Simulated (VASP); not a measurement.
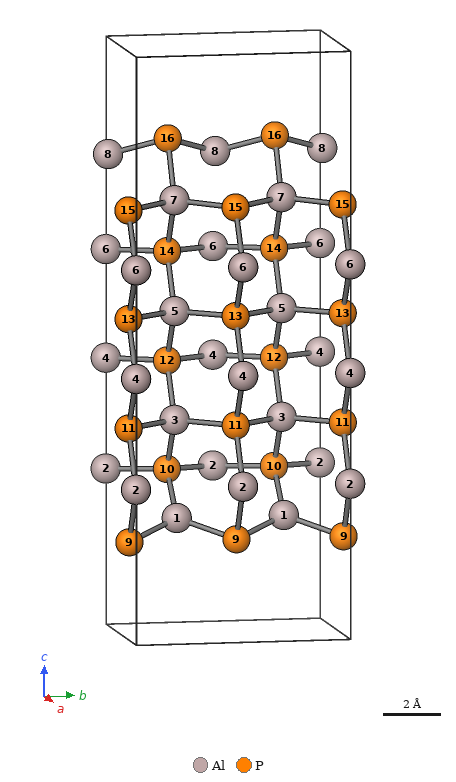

Fig. 1: The structure as given in the input (ball-and-stick view of the 1 × 2 repeat of the cell, with the vacuum cut short, seen slightly off an axis; atoms are numbered from 1 in the order of the input). An atom can appear more than once, as a periodic image. Near neighbours in the periodic cell (some may lie outside the picture): Al has 3 P at 2.32 to 2.33 Å; Al has 4 P at 2.36 to 2.40 Å; P has 3 Al at 2.32 to 2.36 Å; P has 4 Al at 2.33 to 2.40 Å.

AlP: workfunction calculation (part 1 of 2)

System: AlP (slab, 16 atoms in the cell).
Method: Kohn-Sham DFT of a periodic cell, PBEsol, VASP PAW PBE potentials, recommended, no spin polarisation (VASP 6.6.1).

The structure derives from an entry of the Crystallography Open Database.

### INCAR
```
PREC = Accurate ; ENCUT = 250
EDIFF = 1E-6 ; ISMEAR = 0
SIGMA = 0.05 ; LREAL = False
LASPH = True ; NELM = 100
ALGO = Normal ; ISIF = 2
LWAVE = False ; LCHARG = True
LDIPOL = True ; IDIPOL = 3
DIPOL = 0.5 0.5 0.500 ; GGA = PS
LVHAR = True ; LVACPOTAV = True
KPAR = 8
```

### KPOINTS
```
regular mesh
0
Gamma
  4 6 1
```

### POSCAR
```
AlP                                     
1.0
    5.4510000000      0.0000000000      0.0000000000
    0.0000000000      3.8544390640      0.0000000000
    0.0000000000      0.0000000000     29.4905367250
  Al              P             
     8     8
Direct
     0.5617697304330913    0.5000000000000000    0.2855289978740027
     0.9835653799033329    0.0000000000000000    0.3323022158710041
     0.4881493639706207    0.5000000000000000    0.4023275605623793
     0.9870160994172916    0.0000000000000000    0.4663293306116631
     0.4870160994172915    0.5000000000000000    0.5336706693883366
     0.9881493639706209    0.0000000000000000    0.5976724394376204
     0.4835653799033328    0.5000000000000000    0.6676977841289958
     0.0617697304330912    0.0000000000000000    0.7144710021259971
     0.7648214001111562    0.0000000000000000    0.2631946427590869
     0.2348483680402614    0.5000000000000000    0.3364579913921326
     0.7413991131040661    0.0000000000000000    0.4001333722749537
     0.2384305450201799    0.5000000000000000    0.4677432235523153
     0.7384305450201801    0.0000000000000000    0.5322567764476845
     0.2413991131040662    0.5000000000000000    0.5998666277250465
     0.7348483680402614    0.0000000000000000    0.6635420086078673
     0.2648214001111561    0.5000000000000000    0.7368053572409129
```

Hardware: 8 threads of Intel Xeon @ 2.50GHz (Skylake/Cascade Lake), 96 GiB of memory available, shared host.

Run as:
```bash
cat potpaw_PBE.64/Al/POTCAR potpaw_PBE.64/P/POTCAR > POTCAR
mpirun -np 8 vasp_std > vasp.out
```

### OSZICAR
```
N       E                     dE             d eps       ncg     rms          rms(c)
DAV:   1     0.220175691875E+03    0.22018E+03   -0.15241E+04   992   0.670E+02
DAV:   2    -0.604316396179E+02   -0.28061E+03   -0.27008E+03  1363   0.165E+02
DAV:   3    -0.875935274559E+02   -0.27162E+02   -0.26903E+02  1214   0.542E+01
DAV:   4    -0.887891544957E+02   -0.11956E+01   -0.11934E+01  1392   0.128E+01
DAV:   5    -0.888218249830E+02   -0.32670E-01   -0.32657E-01  1368   0.199E+00    0.140E+01
DAV:   6    -0.857854370087E+02    0.30364E+01   -0.54245E+00  1156   0.648E+00    0.860E+00
DAV:   7    -0.852415947354E+02    0.54384E+00   -0.27846E+00  1206   0.480E+00    0.273E+00
DAV:   8    -0.852119950962E+02    0.29600E-01   -0.27826E-01  1144   0.178E+00    0.715E-01
DAV:   9    -0.852134349314E+02   -0.14398E-02   -0.16678E-02  1232   0.533E-01    0.419E-01
DAV:  10    -0.852148416626E+02   -0.14067E-02   -0.37152E-03  1223   0.212E-01    0.235E-01
DAV:  11    -0.852160175890E+02   -0.11759E-02   -0.21691E-03  1133   0.157E-01    0.102E-01
DAV:  12    -0.852163507481E+02   -0.33316E-03   -0.14248E-04  1328   0.460E-02    0.602E-02
DAV:  13    -0.852169122563E+02   -0.56151E-03   -0.48623E-04  1125   0.686E-02    0.249E-02
DAV:  14    -0.852170946472E+02   -0.18239E-03   -0.12767E-04  1311   0.348E-02    0.365E-02
DAV:  15    -0.852171679000E+02   -0.73253E-04   -0.93879E-06  1184   0.121E-02    0.309E-02
DAV:  16    -0.852173878456E+02   -0.21995E-03   -0.39502E-05  1117   0.199E-02    0.873E-03
DAV:  17    -0.852175300556E+02   -0.14221E-03   -0.30686E-05  1133   0.158E-02    0.228E-02
DAV:  18    -0.852175498444E+02   -0.19789E-04   -0.22687E-06   935   0.657E-03    0.129E-02
DAV:  19    -0.852176058568E+02   -0.56012E-04   -0.15383E-05  1147   0.136E-02    0.122E-02
DAV:  20    -0.852176136213E+02   -0.77645E-05   -0.28951E-06   934   0.736E-03    0.683E-03
DAV:  21    -0.852176176274E+02   -0.40061E-05   -0.63441E-07   738   0.285E-03    0.448E-03
DAV:  22    -0.852176319877E+02   -0.14360E-04   -0.10396E-06   796   0.296E-03    0.174E-03
DAV:  23    -0.852176545513E+02   -0.22564E-04   -0.16306E-06   816   0.360E-03    0.549E-03
DAV:  24    -0.852176630101E+02   -0.84587E-05   -0.43696E-07   683   0.307E-03    0.360E-03
DAV:  25    -0.852176693688E+02   -0.63587E-05   -0.89113E-07   709   0.308E-03    0.701E-03
DAV:  26    -0.852176713544E+02   -0.19856E-05   -0.25859E-07   627   0.267E-03    0.105E-03
DAV:  27    -0.852176748491E+02   -0.34947E-05   -0.33810E-07   693   0.177E-03    0.520E-04
DAV:  28    -0.852176760989E+02   -0.12497E-05   -0.76663E-08   612   0.105E-03    0.397E-04
DAV:  29    -0.852176769234E+02   -0.82458E-06   -0.43315E-08   635   0.538E-04
   1 F= -.85217677E+02 E0= -.85217677E+02  d E =-.249777E-11
```

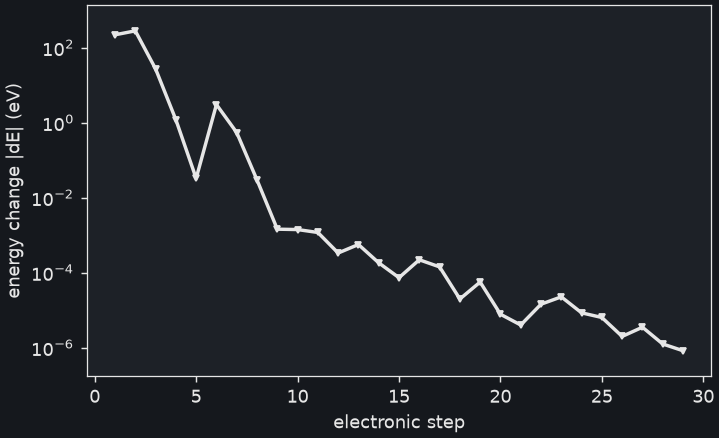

Fig. 2: Convergence of the self-consistent field: energy change |dE| against the electronic step. It takes 29 electronic steps. The density is held fixed in the first few steps, and dE rises again when its update begins.

### Parts of OUTCAR
```
PREC = Accurate
   ENCUT = 250
   EDIFF = 1E-6
   ISMEAR = 0
   LREAL = False
   LASPH = True
   NELM = 100
   ISIF = 2
   GGA = PS

 ion  position               nearest neighbor table
   1  0.562  0.500  0.286-   9 2.32   9 2.32  10 2.33   2 3.30   2 3.30
   2  0.984  0.000  0.332-   9 2.36  10 2.37  10 2.37  11 2.40   1 3.30   1 3.30
   3  0.488  0.500  0.402-  12 2.36  11 2.37  11 2.37  10 2.38
   4  0.987  0.000  0.466-  12 2.37  12 2.37  11 2.37  13 2.37
   5  0.487  0.500  0.534-  13 2.37  13 2.37  14 2.37  12 2.37
   6  0.988  0.000  0.598-  13 2.36  14 2.37  14 2.37  15 2.38
   7  0.484  0.500  0.668-  16 2.36  15 2.37  15 2.37  14 2.40   8 3.30   8 3.30
   8  0.062  0.000  0.714-  16 2.32  16 2.32  15 2.33   7 3.30   7 3.30
   9  0.765  0.000  0.263-   1 2.32   1 2.32   2 2.36
  10  0.235  0.500  0.336-   1 2.33   2 2.37   2 2.37   3 2.38
  11  0.741  0.000  0.400-   4 2.37   3 2.37   3 2.37   2 2.40
  12  0.238  0.500  0.468-   3 2.36   4 2.37   4 2.37   5 2.37
  13  0.738  0.000  0.532-   6 2.36   5 2.37   5 2.37   4 2.37
  14  0.241  0.500  0.600-   5 2.37   6 2.37   6 2.37   7 2.40
  15  0.735  0.000  0.664-   8 2.33   7 2.37   7 2.37   6 2.38
  16  0.265  0.500  0.737-   8 2.32   8 2.32   7 2.36

  LATTYP: Found a simple orthorhombic cell.
 ALAT       =     3.8544390640
 B/A-ratio  =     1.4142135625
 C/A-ratio  =     7.6510579712

  Lattice vectors:

 A1 = (   0.0000000000,  -3.8544390640,   0.0000000000)
 A2 = (   5.4510000000,   0.0000000000,   0.0000000000)
 A3 = (   0.0000000000,   0.0000000000,  29.4905367250)

Analysis of symmetry for initial positions (statically):
=====================================================================
 Subroutine PRICEL returns:
 Original cell was already a primitive cell.

 Routine SETGRP: Setting up the symmetry group for a
 simple orthorhombic supercell.

 Subroutine GETGRP returns: Found  4 space group operations
 (whereof  2 operations were pure point group operations)
 out of a pool of  8 trial point group operations.

The static configuration has the point symmetry C_1h.
 The point group associated with its full space group is C_2v.

Analysis of symmetry for dynamics (positions and initial velocities):
=====================================================================
 Subroutine PRICEL returns:
 Original cell was already a primitive cell.

 Routine SETGRP: Setting up the symmetry group for a
 simple orthorhombic supercell.

 Subroutine GETGRP returns: Found  4 space group operations
 (whereof  2 operations were pure point group operations)
 out of a pool of  8 trial point group operations.

The dynamic configuration has the point symmetry C_1h.
 The point group associated with its full space group is C_2v.

 Subroutine INISYM returns: Found  4 space group operations
 (whereof  2 operations are pure point group operations),
 and found     1 'primitive' translations

----------------------------------------------------------------------------------------

                                     Primitive cell

  volume of cell :     619.6123

  direct lattice vectors                    reciprocal lattice vectors
     5.451000000  0.000000000  0.000000000     0.183452578  0.000000000  0.000000000
     0.000000000  3.854439064  0.000000000     0.000000000  0.259441123  0.000000000
     0.000000000  0.000000000 29.490536725     0.000000000  0.000000000  0.033909183

  length of vectors
     5.451000000  3.854439064 29.490536725     0.183452578  0.259441123  0.033909183

  position of ions in fractional coordinates (direct lattice)
     0.561769730  0.500000000  0.285528998
     0.983565380  0.000000000  0.332302216
     0.488149364  0.500000000  0.402327561
     0.987016099  0.000000000  0.466329331
     0.487016099  0.500000000  0.533670669
     0.988149364  0.000000000  0.597672439
     0.483565380  0.500000000  0.667697784
     0.061769730  0.000000000  0.714471002
     0.764821400  0.000000000  0.263194643
     0.234848368  0.500000000  0.336457991
     0.741399113  0.000000000  0.400133372
     0.238430545  0.500000000  0.467743224
     0.738430545  0.000000000  0.532256776
     0.241399113  0.500000000  0.599866628
     0.734848368  0.000000000  0.663542009
     0.264821400  0.500000000  0.736805357

  ion indices of the primitive-cell ions
   primitive index   ion index
                 1           1
                 2           2
                 3           3
                 4           4
                 5           5
                 6           6
                 7           7
                 8           8
                 9           9
                10          10
                11          11
                12          12
                13          13
                14          14
                15          15
                16          16

----------------------------------------------------------------------------------------

 KPOINTS: regular mesh

Automatic generation of k-mesh.
 Grid dimensions read from file:
 generate k-points for:    4    6    1

 Generating k-lattice:

  Cartesian coordinates                     Fractional coordinates (reciprocal lattice)
     0.045863144  0.000000000  0.000000000     0.250000000  0.000000000  0.000000000
     0.000000000  0.043240187  0.000000000     0.000000000  0.166666667  0.000000000
     0.000000000  0.000000000  0.033909183     0.000000000  0.000000000  1.000000000

  Length of vectors
     0.045863144  0.043240187  0.033909183

  Shift w.r.t. Gamma in fractional coordinates (k-lattice)
     0.000000000  0.000000000  0.000000000

 Subroutine IBZKPT returns following result:
 ===========================================

 Found     12 irreducible k-points:

 Following reciprocal coordinates:
            Coordinates               Weight
  0.000000  0.000000  0.000000      1.000000
  0.250000  0.000000  0.000000      2.000000
  0.500000  0.000000  0.000000      1.000000
  0.000000  0.166667  0.000000      2.000000
  0.250000  0.166667  0.000000      4.000000
  0.500000  0.166667  0.000000      2.000000
  0.000000  0.333333  0.000000      2.000000
  0.250000  0.333333  0.000000      4.000000
  0.500000  0.333333  0.000000      2.000000
  0.000000  0.500000  0.000000      1.000000
  0.250000  0.500000  0.000000      2.000000
  0.500000  0.500000  0.000000      1.000000
   k-points           NKPTS =     12   k-points in BZ     NKDIM =     12   number of bands    NBANDS=     41
   number of dos      NEDOS =    301   number of ions     NIONS =     16
   total plane-waves  NPLWV =  89600
   dimension x,y,z NGX =    28 NGY =   20 NGZ =  160
   dimension x,y,z NGXF=    56 NGYF=   40 NGZF=  320
   ions per type =               8   8
   NGX,Y,Z   is equivalent  to a cutoff of   8.54,  8.63,  9.02 a.u.
   NGXF,Y,Z  is equivalent  to a cutoff of  17.08, 17.25, 18.04 a.u.
 SYSTEM =  unknown system
   PREC   = accura    normal or accurate (medium, high low for compatibility)
   ISTART =      0    job   : 0-new  1-cont  2-samecut
   ICHARG =      2    charge: 1-file 2-atom 10-const
   ISPIN  =      1    spin polarized calculation?
   LNONCOLLINEAR =      F non collinear calculations
   LSORBIT =      F    spin-orbit coupling
   LASPH  =      T    aspherical Exc in radial PAW
   ENCUT  =  250.0 eV  18.37 Ry    4.29 a.u.   7.03  4.97 38.02*2*pi/ulx,y,z
   NELM   =    100;   NELMIN=  2; NELMDL= -5     # of ELM steps
   EDIFF  = 0.1E-05   stopping-criterion for ELM
   LREAL  =      F    real-space projection
   EDIFFG = 0.1E-04   stopping-criterion for IOM
   NSW    =      0    number of steps for IOM
   IBRION =     -1    ionic relax: 0-MD 1-quasi-New 2-CG
   NFREE  =      0    steps in history (QN), initial steepest desc. (CG)
   ISIF   =      2    stress and relaxation
   ISYM   =      2    0-nonsym 1-usesym 2-fastsym
   POTIM  = 0.5000    time-step for ionic-motion
   TEBEG  =    0.0;   TEEND  =   0.0 temperature during run
   PSTRESS=    0.0 pullay stress
   NELECT =      64.0000    total number of electrons
   NUPDOWN=      -1.0000    fix difference up-down
   EMIN   =  10.00;   EMAX   =-10.00  energy-range for DOS
   EFERMI =   0.00;   METHOD = LEGACY
   ISMEAR =     0;   SIGMA  =   0.05  broadening in eV -4-tet -1-fermi 0-gaus
   EFERMI_NEDOS =   21; number of points for ismear=-14 and -15
   IALGO  =     38    algorithm
   IMIX   =      4    mixing-type and parameters
     AMIX     =   0.40;   BMIX     =  1.00
     AMIX_MAG =   1.60;   BMIX_MAG =  1.00
  volume/ion in A,a.u.               =      38.73       261.33
  Fermi-wavevector in a.u.,A,eV,Ry     =   0.768118  1.451533  8.027516  0.590006
  Thomas-Fermi vector in A             =   1.868822
   LORBIT       =      0    0 simple, 1 ext, 2 COOP (PROOUT), +10 PAW based schemes
   GGA     = PS    functional components
   LHFCALC =     F    Hartree Fock is set to
   AEXX    =    0.0000 exact exchange contribution
   IVDW    =     0    specifies the selected vdW correction
   LEPSILON=     F    determine dielectric tensor
   LRPA    =     F    only Hartree local field effects (RPA)
 non-spin polarized calculation
 Gauss-broadening in eV      SIGMA  =   0.05
  energy-cutoff  :      250.00
  volume of cell :      619.61
 maximum number of plane-waves:      5594
   NGX = 15   NGY =  9   NGZ = 77

 dipolmoment           0.000000      0.000000     -0.000000 electrons x Angstroem

 number of electron      64.0000010 magnetization

 dipolmoment           0.000000      0.000000      0.000000 electrons x Angstroem
```

Time and hardware: the VASP run behind this took 46 s of wall time on 8 MPI ranks of Intel Xeon Platinum 8259CL (Skylake/Cascade Lake). The machine was shared with other jobs.
